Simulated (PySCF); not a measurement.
# 4-methyl-2-pentanone: electronic excitations at several levels of theory, part 2 of 2

PySCF 2.14.0. Atoms count from 0. The steps go on from the part before.

## Step 6: Excited states and response: B3LYP/def2-SVPD

Job settings and geometry (Å):

```
{"job": {"kind": "uv", "xc": "B3LYP", "basis": "def2-SVPD", "ip": true}, "charge": 0, "multiplicity": 1}
C      2.420254     1.242671     1.364469
C      1.680439     0.124389     0.672286
O      2.266449    -0.755807     0.087970
C      0.168169     0.162464     0.764128
C     -0.555177    -0.778076    -0.192168
C     -0.407586    -0.316760    -1.638095
C     -2.020846    -0.927270     0.196030
H      3.489310     1.003428     1.424741
H      2.012562     1.431890     2.369343
H      2.291835     2.171742     0.784742
H     -0.177646     1.205278     0.638363
H     -0.074353    -0.091616     1.814101
H     -0.061487    -1.761039    -0.102261
H     -0.870279     0.674562    -1.783436
H      0.650603    -0.252630    -1.929523
H     -0.902064    -1.017120    -2.328983
H     -2.537419    -1.634743    -0.470974
H     -2.550158     0.038315     0.127762
H     -2.132847    -1.296774     1.227829
```

Method: TDDFT B3LYP/def2-SVPD, vertical, gas phase, core orbitals frozen in the response.

Log:

```text
coarse grid: 15048 points
cycle   1  E = -310.6608255014  dE =  5.552e-01  |g| = 8.663e-01  |ddm| = 7.199e+00
cycle   2  E = -310.1349767333  dE =  5.258e-01  |g| = 1.818e+00  |ddm| = 3.769e+00
cycle   3  E = -310.8135633586  dE = -6.786e-01  |g| = 2.376e-01  |ddm| = 2.971e+00
cycle   4  E = -310.8264347108  dE = -1.287e-02  |g| = 6.685e-02  |ddm| = 4.429e-01
cycle   5  E = -310.8274577026  dE = -1.023e-03  |g| = 1.427e-02  |ddm| = 1.279e-01
cycle   6  E = -310.8275033944  dE = -4.569e-05  |g| = 4.711e-03  |ddm| = 3.362e-02
cycle   7  E = -310.8275084618  dE = -5.067e-06  |g| = 8.483e-04  |ddm| = 8.401e-03
final grid: 142920 points
cycle   8  E = -310.8934665458  dE = -5.584e-05  |g| = 6.416e-03  |ddm| = 1.799e-01
cycle   9  E = -310.8934521334  dE =  1.441e-05  |g| = 1.046e-02  |ddm| = 2.651e-02
cycle  10  E = -310.8934756069  dE = -2.347e-05  |g| = 2.208e-03  |ddm| = 1.397e-02
cycle  11  E = -310.8934765851  dE = -9.782e-07  |g| = 1.550e-04  |ddm| = 2.701e-03
cycle  12  E = -310.8934765892  dE = -4.054e-09  |g| = 9.834e-05  |ddm| = 5.933e-04
cycle  13  E = -310.8934765916  dE = -2.414e-09  |g| = 1.607e-05  |ddm| = 2.030e-04
cycle  14  E = -310.8934765916  dE = -6.276e-11  |g| = 3.566e-06  |ddm| = 4.217e-05
converged SCF energy = -310.8934765916

Static polarisability (au): isotropic 77.867, principal 67.969 77.127 88.504

Singlet excitations
state   eV       nm        f      main configurations
  1   4.4434    279.0   0.00005   H->L 0.99
  2   6.3553    195.1   0.02573   H->L+1 0.98
  3   7.1425    173.6   0.00011   H->L+2 0.95
  4   7.2228    171.7   0.00122   H-1->L 0.94
  5   7.4781    165.8   0.00207   H-3->L 0.54, H->L+4 0.19, H-2->L 0.10
  6   7.4980    165.4   0.01428   H->L+3 0.43, H->L+4 0.27, H-3->L 0.20
  7   7.5799    163.6   0.00156   H->L+4 0.45, H->L+3 0.43
  8   7.6043    163.0   0.00906   H-2->L 0.70, H-3->L 0.18
  9   7.9036    156.9   0.05393   H->L+5 0.94
 10   8.3154    149.1   0.01476   H->L+6 0.88

Triplet excitations (Tamm-Dancoff, eV): 3.8900 6.0188 6.2782 7.0696
Vertical ionisation energy (delta-SCF) = 9.3735 eV
```

Wall time 2 min (1 thread, shared host).

This run: HOMO -7.02 eV, LUMO -0.74 eV; lowest singlet 4.44 eV.

## Step 7: Excited states and response: PBE0/def2-SVPD

Settings changed since step 6:

```diff
@@ -1,2 +1,2 @@
-{"job": {"kind": "uv", "xc": "B3LYP", "basis": "def2-SVPD", "ip": true}, "charge": 0, "multiplicity": 1}
+{"job": {"kind": "uv", "xc": "PBE0", "basis": "def2-SVPD", "ip": true}, "charge": 0, "multiplicity": 1}
 C      2.420254     1.242671     1.364469
```

With the program's defaults for keys left out, this is: TDDFT PBE0/def2-SVPD, vertical, gas phase, core orbitals frozen in the response.

Log:

```text
coarse grid: 15048 points
cycle   1  E = -310.3260099198  dE =  5.823e-01  |g| = 7.965e-01  |ddm| = 6.411e+00
cycle   2  E = -309.9473855784  dE =  3.786e-01  |g| = 1.594e+00  |ddm| = 3.282e+00
cycle   3  E = -310.4590978130  dE = -5.117e-01  |g| = 1.841e-01  |ddm| = 2.503e+00
cycle   4  E = -310.4668875941  dE = -7.790e-03  |g| = 5.202e-02  |ddm| = 3.427e-01
cycle   5  E = -310.4675058851  dE = -6.183e-04  |g| = 1.098e-02  |ddm| = 1.009e-01
cycle   6  E = -310.4675326517  dE = -2.677e-05  |g| = 3.601e-03  |ddm| = 2.567e-02
cycle   7  E = -310.4675355381  dE = -2.886e-06  |g| = 7.106e-04  |ddm| = 6.607e-03
final grid: 142920 points
cycle   8  E = -310.5194803308  dE = -3.713e-05  |g| = 1.170e-02  |ddm| = 1.685e-01
cycle   9  E = -310.5194207038  dE =  5.963e-05  |g| = 2.091e-02  |ddm| = 4.344e-02
cycle  10  E = -310.5195091045  dE = -8.840e-05  |g| = 2.732e-03  |ddm| = 2.568e-02
cycle  11  E = -310.5195107439  dE = -1.639e-06  |g| = 1.918e-04  |ddm| = 3.901e-03
cycle  12  E = -310.5195107512  dE = -7.242e-09  |g| = 1.044e-04  |ddm| = 7.435e-04
cycle  13  E = -310.5195107538  dE = -2.681e-09  |g| = 1.820e-05  |ddm| = 2.260e-04
cycle  14  E = -310.5195107539  dE = -7.981e-11  |g| = 4.114e-06  |ddm| = 5.037e-05
converged SCF energy = -310.5195107539

Static polarisability (au): isotropic 77.155, principal 67.308 76.404 87.753

Singlet excitations
state   eV       nm        f      main configurations
  1   4.4773    276.9   0.00005   H->L 0.98
  2   6.6476    186.5   0.02640   H->L+1 0.96
  3   7.4246    167.0   0.00134   H-1->L 0.92
  4   7.4844    165.7   0.00051   H->L+2 0.91
  5   7.7026    161.0   0.00613   H-3->L 0.73, H-2->L 0.14
  6   7.7828    159.3   0.01065   H->L+3 0.68, H->L+4 0.24
  7   7.8542    157.9   0.01203   H-2->L 0.75, H-3->L 0.14
  8   7.9008    156.9   0.00167   H->L+4 0.67, H->L+3 0.23
  9   8.2339    150.6   0.06010   H->L+5 0.91
 10   8.5733    144.6   0.02214   H-1->L+1 0.84

Triplet excitations (Tamm-Dancoff, eV): 3.8759 5.9681 6.5540 7.3077
Vertical ionisation energy (delta-SCF) = 9.3265 eV
```

It took 1.9 min on 1 thread, shared host.

This run: HOMO -7.25 eV, LUMO -0.45 eV; lowest singlet 4.48 eV.

## Step 8: Excited states and response: BHandHLYP/def2-SVPD

Settings changed since step 7:

```diff
@@ -1,2 +1,2 @@
-{"job": {"kind": "uv", "xc": "PBE0", "basis": "def2-SVPD", "ip": true}, "charge": 0, "multiplicity": 1}
+{"job": {"kind": "uv", "xc": "BHandHLYP", "basis": "def2-SVPD", "ip": true}, "charge": 0, "multiplicity": 1}
 C      2.420254     1.242671     1.364469
```

Level: TDDFT BHandHLYP/def2-SVPD, vertical, gas phase, core orbitals frozen in the response.

Log:

```text
coarse grid: 15048 points
cycle   1  E = -310.5136830330  dE =  7.832e-01  |g| = 7.671e-01  |ddm| = 6.351e+00
cycle   2  E = -310.3787318792  dE =  1.350e-01  |g| = 1.183e+00  |ddm| = 2.393e+00
cycle   3  E = -310.6450983910  dE = -2.664e-01  |g| = 8.249e-02  |ddm| = 1.590e+00
cycle   4  E = -310.6465199080  dE = -1.422e-03  |g| = 4.248e-02  |ddm| = 2.141e-01
cycle   5  E = -310.6469877461  dE = -4.678e-04  |g| = 5.539e-03  |ddm| = 8.865e-02
cycle   6  E = -310.6469965548  dE = -8.809e-06  |g| = 2.647e-03  |ddm| = 1.498e-02
final grid: 142920 points
cycle   7  E = -310.6909935085  dE = -2.649e-05  |g| = 4.152e-03  |ddm| = 1.046e-01
cycle   8  E = -310.6909928039  dE =  7.046e-07  |g| = 4.825e-03  |ddm| = 1.725e-02
cycle   9  E = -310.6909978126  dE = -5.009e-06  |g| = 6.635e-04  |ddm| = 6.951e-03
cycle  10  E = -310.6909979016  dE = -8.898e-08  |g| = 2.392e-04  |ddm| = 1.073e-03
cycle  11  E = -310.6909979144  dE = -1.282e-08  |g| = 4.039e-05  |ddm| = 5.128e-04
cycle  12  E = -310.6909979149  dE = -5.065e-10  |g| = 1.750e-05  |ddm| = 1.003e-04
converged SCF energy = -310.6909979149

Static polarisability (au): isotropic 74.827, principal 65.863 74.458 84.161

Singlet excitations
state   eV       nm        f      main configurations
  1   4.7016    263.7   0.00004   H->L 0.89
  2   7.4766    165.8   0.03009   H->L+1 0.86
  3   8.4680    146.4   0.00652   H->L+2 0.58, H->L+4 0.11, H->L+3 0.09
  4   8.6133    143.9   0.00271   H-1->L 0.45, H-3->L 0.27
  5   8.6562    143.2   0.01262   H->L+3 0.45, H->L+4 0.22, H->L+2 0.12
  6   8.7638    141.5   0.00341   H-1->L 0.23, H->L+4 0.17, H->L+3 0.14
  7   8.8806    139.6   0.00056   H->L+4 0.31, H-3->L 0.26, H->L+3 0.12
  8   8.9849    138.0   0.09301   H-2->L 0.56, H-4->L 0.13, H->L+2 0.12
  9   9.2095    134.6   0.05199   H->L+5 0.56
 10   9.2922    133.4   0.06221   H-1->L+1 0.58, H-1->L+2 0.13

Triplet excitations (Tamm-Dancoff, eV): 4.1356 5.9209 7.3613 8.2063
Vertical ionisation energy (delta-SCF) = 9.3572 eV
```

Wall time 2.2 min (1 thread, shared host).

This run: HOMO -8.80 eV, LUMO 0.78 eV; lowest singlet 4.70 eV.

## Step 9: Side by side: electronic excitations

Excitations and ground-state properties, with basis size and wall time:

```tsv
run	lowest singlet (eV)	brightest (eV)	f	gap (eV)	α (Å³)	μ (D)	functions	time
HF/def2-SVPD	5.14	9.44	0.195	13.68	10.66	3.03	239	37 s
LDA/def2-SVPD	4.23	7.07	0.046	3.97	12.13	2.70	239	2.9 min
PBE/def2-SVPD	4.26	6.99	0.040	4.04	11.94	2.61	239	3.6 min
B3LYP/def2-SVPD	4.44	7.90	0.054	6.28	11.54	2.72	239	2 min
PBE0/def2-SVPD	4.48	8.23	0.060	6.79	11.43	2.73	239	1.9 min
BHandHLYP/def2-SVPD	4.70	8.98	0.093	9.58	11.09	2.86	239	2.2 min
```

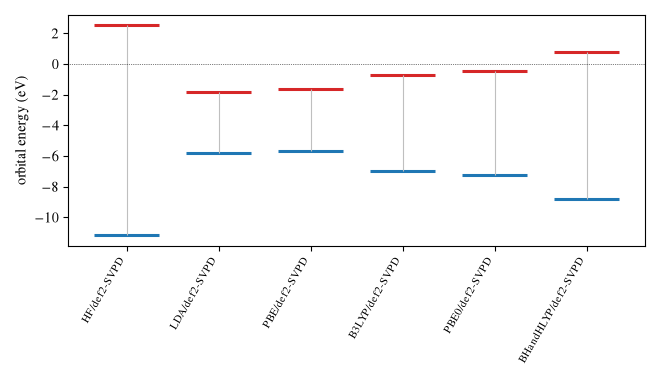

HOMO (blue) and LUMO (red) run by run.

Measured dipole: 2.80 D (unstated (gas or solution; conformer average); Muller, Mokrushina, Arlt, J. Chem. Eng. Data 57 (2012) 1231, supporting information).

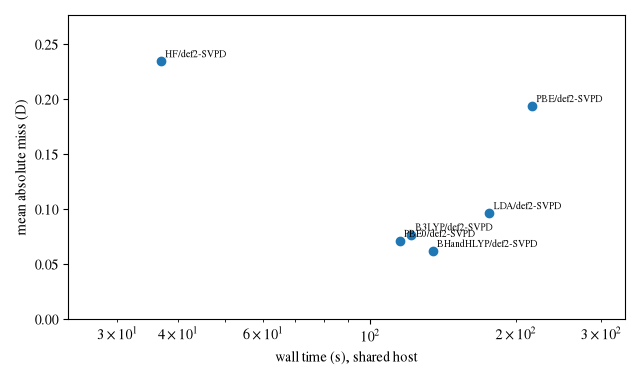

Cost against miss for the measured dipole.

## Step 10: Results

This closing draws on all 2 parts.

| quantity | value |
| --- | --- |
| point group | C1 |
| rotational constants (main isotopes) | 4.77, 1.50, 1.34 GHz |
| lowest singlet (HF/def2-SVPD) | 5.14 eV (241 nm), f = 0.000 |
| brightest single state of those computed | state 3, 9.44 eV, f = 0.195 |
| lowest triplet | 4.58 eV |
| vertical ionisation energy (ΔSCF) | 8.25 eV |
| range of the lowest singlet | 4.23 to 5.14 eV |

What this shows: Single values in the summary come from the first run of each kind that ended normally (HF/def2-SVPD), which need not be the best level. Relaxing lowered the energy by 0.058 eV in 7 steps; the close pair that moved most is C6–H17, from 1.089 to 1.103 Å. No frequency check was run at this level, so the end point may be a saddle. The first singlet state (HOMO→LUMO+4 0.32, HOMO→LUMO+5 0.18) lies at 5.14 eV and is dark; of the 10 states computed, the strongest absorption comes from state 3 at 9.44 eV (the last state computed is bright too, and its partners may lie past the list). The lowest triplet lies 0.56 eV below the lowest singlet (triplets in Tamm-Dancoff, singlets in full TDDFT). At HF/def2-SVPD, the highest states lie near or above the ionisation energy, where they hang on the basis. The orbital energy would give 11.18 eV for ionisation, ΔSCF gives 8.25 eV. The dipole moment, 3.03 D, compares with 2.80 D measured (one conformer here). The lowest singlet runs from 4.23 eV (LDA/def2-SVPD) to 5.14 eV (HF/def2-SVPD), while the orbital gap spans 3.97 to 13.68 eV: the excitation energy moves far less from run to run than the orbital gap does. The lowest state need not be the same one in every run. The runs solved for a few states only, so the brightest column depends on that window. For the measured dipole, BHandHLYP/def2-SVPD misses least (0.06 D, 2.2 min) and HF/def2-SVPD most (0.23 D, 37 s). One molecule ranks no method: errors cancel, and vibration and temperature are missing from all runs.
